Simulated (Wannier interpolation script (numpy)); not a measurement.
# PtAu: spin Hall effect against filling

PtAu in the trigonal space group R3̄m, with a = 2.819 Å and c = 14.260 Å. Bands with spin–orbit coupling from PBE in the unnamed code were turned into Wannier functions on 6 × 6 × 6 k-points and interpolated to 72 × 72 × 72 for the sum, with Fermi occupations at 100 K. Here σ^z_xy means spin along z carried along x by a field along y, in units of (ħ/e) S/cm; papers that use ħ/2e print twice the number. Here x lies along a and z along c.

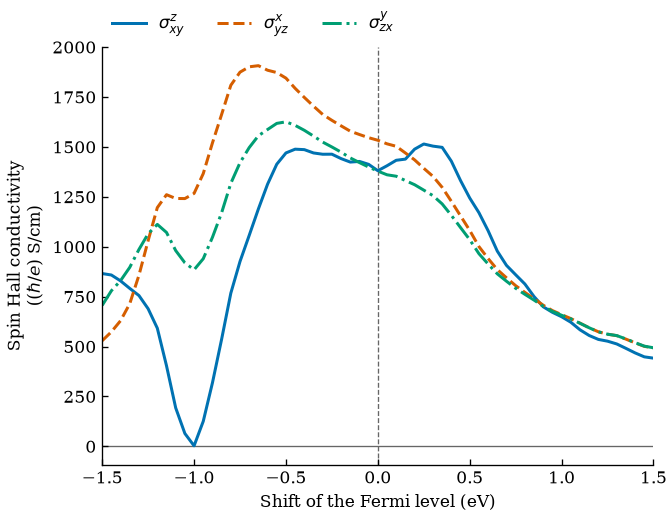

At the Fermi level the component σ^z_xy is 1380 (ħ/e) S/cm. Within 0.1 eV to either side it stays between 1380 and 1430 (ħ/e) S/cm. σ^z_xy keeps its sign over the range shown. σ^z_xy lies farthest from zero at +0.25 eV, with 1510 (ħ/e) S/cm. Quantum ESPRESSO, with its own potentials, gives 1360 (ħ/e) S/cm for the same cell (σ^z_xy). Small kinks in the curve can come from the finite mesh. The other components shown are σ^x_yz = 1530 and σ^y_zx = 1380 (ħ/e) S/cm at the Fermi level. Moving along the axis means filling or emptying the same bands, so it only hints at what an alloy would do. Impurity scattering (skew scattering, side jump) isn't included. The structure is taken as given: this run doesn't tell whether it is the form that the compound takes at room conditions.

Unless a measurement is named, the values are calculated.

Run time: 94 s on 4 threads of Arm Neoverse V1, shared host (Wannier interpolation script, sums over meshes up to 72×72×72, PBE, spin-orbit, PtAu, 2 atoms, k-mesh 6×6×6, cutoff 420 eV). The earlier runs whose files it reads are not counted.
